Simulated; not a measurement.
# Single-point calculation of La3Tl

System: La3Tl (I4/mmm, 4 atoms in the cell).
Method: DFT PBEsol, scalar-relativistic, plane waves, PAW, no spin polarisation.

The structure derives from a Materials Project entry. Figures and captions count atoms from 1; the log counts them from 0 in places.

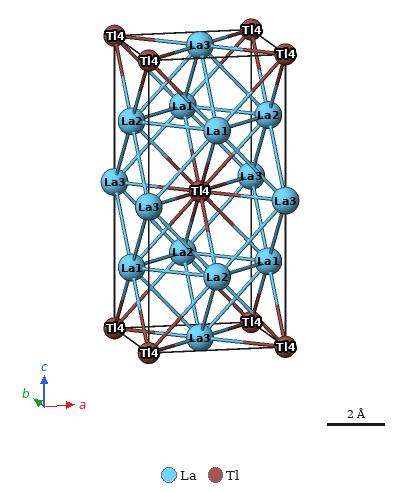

The structure as given in the input (ball-and-stick view of the cell 2 times as large as that of the calculation, set on its symmetry axes, seen slightly off an axis; atoms are numbered from 1 in the order of the input). An atom can appear more than once, as a periodic image. Near neighbours in the periodic cell (some may lie outside the picture): La has 8 La at 3.53 to 3.63 Å and 4 Tl at 3.53 to 3.63 Å; Tl has 12 La at 3.53 to 3.63 Å.

## Input
```yaml
crystal:
  lattice:
    - [-2.49820398, 2.49820398, 5.27227836]
    - [2.49820398, -2.49820398, 5.27227836]
    - [2.49820398, 2.49820398, -5.27227836]
  atoms:
    - { symbol: La, position: [0.75, 0.25, 0.5] }
    - { symbol: La, position: [0.25, 0.75, 0.5] }
    - { symbol: La, position: [0.5, 0.5, 0.0] }
    - { symbol: Tl, position: [0.0, 0.0, 0.0] }
basis:
  ecutwfc: 420
kpoints:
  mp_grid: { grid: [6, 6, 6] }
hamiltonian:
  xc: pbesol
scf:
  occupations: { method: gaussian, width: 0.1 }
output:
  forces: true
  stress: true
  eigenvalues: true
```

Hardware: 8 threads of Arm Neoverse V2, 24 GiB of memory available, shared host.

Launch command:
```bash
dft run input.yaml --threads 8 --pin off --max-ram 14336MiB --backend cpu --events-out ev --progress --plain --runs-dir out
```

## Output
```
Engine: dft, aarch64-unknown-linux-gnu
Pseudopotentials: kind: paw
Pseudopotential: La, paw, valence charge 11, recommended cutoff 420 eV (normal), La.paw
Pseudopotential: Tl, paw, valence charge 13, recommended cutoff 420 eV (normal), Tl.paw
Functional definition: PBEsol
  exchange = pbesol_x
  correlation = pbesol_c
Crystal: 4 atoms, lattice volume = 131.618 Å³
Basis set: ecut = 420 eV, 2565 PW (Γ), exchange–correlation on 90×90×90 points (8 copies of the dense FFT grid, shifted against one another)
Bands: 28, of which v1, the nominal top of the filled ones, is band 23 counted from 1 (22 counted from 0)
Symmetry: 16 space group operations
Space group: I4/mmm (ITA 139), of the structure as read, at distance tolerance 5.1e-5 Å
k-points: 30 of 216
Non-local potential: La, projectors of the file, l = 0: 3, l = 1: 2, l = 2: 2, l = 3: 3
Non-local potential: Tl, projectors of the file, l = 0: 2, l = 1: 2, l = 2: 2, l = 3: 1
PAW form: soft (Blöchl's): semilocal exchange-correlation on the pseudo side does not see the compensation charge
PAW frozen core: La, regenerated for the run's functional, and the local potential with it (the file was generated under x = pbe(κ = 0.804, μ = 0.2195149727645171), c = pbe(β = 0.06672455060314922))
PAW frozen core: Tl, regenerated for the run's functional, and the local potential with it (the file was generated under x = pbe(κ = 0.804, μ = 0.2195149727645171), c = pbe(β = 0.06672455060314922))
PAW one-centre angular grid: La, 590 points (default); XC on 64 Gauss nodes
PAW one-centre angular grid: Tl, 590 points (default); XC on 64 Gauss nodes
Initial density: superposition of atomic densities (neutral atoms: chi_scale 0, normalization atom), corrected by the library's trained network
Initial wavefunctions: pseudopotential atomic-orbital guess
Functional: x = pbesol(κ = 0.804, μ = 0.12345679012345678), c = pbesol(β = 0.046)
SCF iter   1: F=—  HF=-29780.521713 eV  |F-HF|=—  |Δ(HF+E_count)|=         —  Δρ=3.90e-3  dr2=3.95e-2  ethr=1.77e-3  ⟨swp⟩=5.3  Hψ=3799  notcnv=0
preconditioner: auto → Kerker (q_TF=auto, 2.290 Å⁻¹)  [metal: Δε(μ)=0.011 eV  Ē_g=11.481 eV  σ=0.100 eV  W_gap=0.06  n_scr=30 (ndim 8)  ℏωp=20.5 eV  f_vac=0.000  D(μ)=6.56/eV (n_scr^D=68)]
SCF iter   2: F=—  HF=-29780.513905 eV  |F-HF|=—  |Δ(HF+E_count)|=   7.81e-3  Δρ=2.37e-3  dr2=1.47e-2  ethr=8.59e-5  ⟨swp⟩=2.4  Hψ=1653  notcnv=0  defer=2
SCF iter   3: F=—  HF=-29780.511361 eV  |F-HF|=—  |Δ(HF+E_count)|=   2.54e-3  Δρ=4.72e-4  dr2=4.93e-4  ethr=3.20e-5  ⟨swp⟩=2.0  Hψ=1117  notcnv=0  defer=2
SCF iter   4: F=—  HF=-29780.511307 eV  |F-HF|=—  |Δ(HF+E_count)|=   5.41e-5  Δρ=1.46e-4  dr2=3.81e-5  ethr=1.07e-6  ⟨swp⟩=2.0  Hψ=1005  notcnv=0  defer=2
SCF iter   5: F=—  HF=-29780.511301 eV  |F-HF|=—  |Δ(HF+E_count)|=   5.61e-6  Δρ=3.21e-5  dr2=1.75e-6  ethr=8.28e-8  ⟨swp⟩=2.0  Hψ=1015  notcnv=0  defer=2
SCF iter   6: F=—  HF=-29780.511301 eV  |F-HF|=—  |Δ(HF+E_count)|=   1.10e-7  Δρ=8.30e-6  dr2=1.16e-7  ethr=3.81e-9  ⟨swp⟩=2.0  Hψ=1489  notcnv=0  defer=2
SCF iter   7: F=-29780.511301 eV  HF=-29780.511301 eV  |F-HF|=1.22e-9  |Δ(HF+E_count)|=   2.63e-8  Δρ=1.97e-6  dr2=5.54e-9  ethr=2.17e-10  ⟨swp⟩=9.0  Hψ=3914  notcnv=0
SCF 1 converged in 7 iterations: F = -29780.511301 eV  dr2 = 5.54e-9
  greatest PAW one-centre occupation: 0.973 electrons in one spin orbital (limit 2), on the La atom at site 2 (counted from 0), in its partial waves of l = 0
SCF converged after 7 iterations
Free energy (F): -29780.511301 eV
Harris-Foulkes:  -29780.511301 eV  (|F-HF|=1.22e-9)
Internal energy: -29780.477056 eV  (E = F + TS)
E sigma→0 (E₀):  -29780.494179 eV
Entropy (-TS):   -0.034245 eV (-8.561 meV/atom)
Fermi energy:    11.520841 eV
--- Per-component energies (eV) ---
  E_band       = -93.257005
  E_kinetic    = 914.815175
  E_local      = -1864.418354  (includes V_loc(G=0)·N_el)
  E_nonlocal   = 607.458734
  E_hartree    = 651.677688
  E_xc         = -643.513894
  E_vxc        = -583.984489  (∫ρ·V_xc dr)
  E_paw        = -26004.632311  (= ΣΔE_a)
  E_vpaw       = -470.481357  (= ΣTr[D̂ρ^β])
  E_aug_tail   = 0.000033  (compensation charges beyond the density's cutoff)
  E_ewald      = -3442.410921
  E_core_change = 0.546793  (= ΣΔE_core)
  E_smearing   = -0.034245  (= −TS)
  E_closure    = -0.000000  (closes the sum)
  Σ components = -29780.511301   (vs F -29780.511301, Δ=0.00e0)
--- Forces (eV/Å), atoms counted from 1 ---
  atom   1  La    -0.00000000    -0.00000000     0.00000000
  atom   2  La     0.00000000    -0.00000000     0.00000000
  atom   3  La    -0.00000000     0.00000000    -0.00000000
  atom   4  Tl    -0.00000000     0.00000000     0.00000000
  max |Σ_I F_I| component: 3.47e-18 eV/Å
--- Stress (GPa, compression-positive) ---
       -2.751311       0.000000      -0.000000
        0.000000      -2.751311      -0.000000
        0.000000       0.000000      -2.979155
  P = ⅓ Tr σ = -2.8273 GPa (-28.273 kbar)
--- Band table (eV; the first three rows and the last of 30) ---
  k-point 0: bands = ["-21.3433", "-21.0741", "-20.9884", "-5.5887", "-5.3702", "-5.3702", "-4.9673", "-4.9673", "-4.7359", "-4.3260", "-4.2608", "-4.2608", "0.5115", "0.5461", "0.5656", "0.5656", "0.5697", "4.7278", "9.6643", "9.6752", "10.7655", "10.8967", "10.8967", "12.0979", "12.4741", "12.4798", "12.4798", "12.8907"]
  k-point 1: bands = ["-21.3080", "-21.0780", "-21.0197", "-5.6439", "-5.2967", "-5.1463", "-5.1024", "-5.0105", "-4.5876", "-4.5841", "-4.3561", "-4.2360", "0.5295", "0.5593", "0.5679", "0.5681", "0.5764", "5.0370", "9.6336", "10.0848", "10.2677", "11.1664", "11.3269", "12.0975", "12.1274", "12.2911", "12.4286", "12.8997"]
  k-point 2: bands = ["-21.2296", "-21.0928", "-21.0814", "-5.7648", "-5.3531", "-5.2996", "-5.0761", "-4.9318", "-4.5209", "-4.4789", "-4.4227", "-4.2050", "0.5326", "0.5435", "0.5733", "0.5808", "0.5881", "5.3528", "9.3726", "10.6313", "10.9768", "11.2083", "11.5388", "11.7381", "12.0122", "12.4064", "12.5451", "12.9689"]
  k-point 29: bands = ["-21.2400", "-21.1813", "-20.9891", "-5.5421", "-5.5421", "-5.0655", "-4.9513", "-4.7006", "-4.7006", "-4.6948", "-4.3286", "-4.3286", "0.5131", "0.5332", "0.5408", "0.5408", "0.5455", "5.2711", "9.2748", "9.7993", "10.7856", "10.7856", "10.7997", "10.9201", "12.0277", "12.1958", "12.1958", "12.6998"]
```

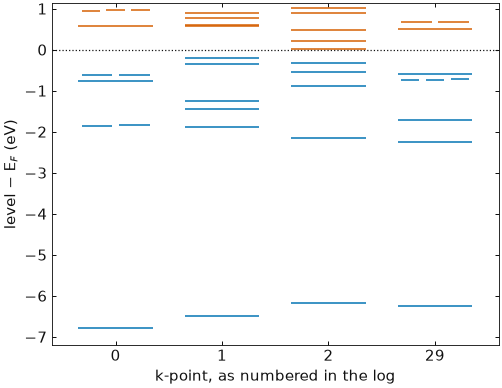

Kohn–Sham levels near the Fermi level (dotted) at the few k-points that the log prints; levels within 0.02 eV of each other stand side by side. The system is metallic on the full mesh.

## Summary

- outcome: converged
- space group (tolerance 0.01 Å): I4/mmm (139)
- electrons treated: 46
- free energy: −29780.5113 eV
- Fermi energy: 11.521 eV
- gap on the k-point mesh: none (metallic)
- pressure: −2.83 GPa
- largest force (length of the vector): under 0.001 eV/Å
- wall time: 0.98 s (CPU time 6.2 s)
- peak memory: 0.65 GiB

## Remarks

Spin–orbit coupling is left out, which matters for Tl.
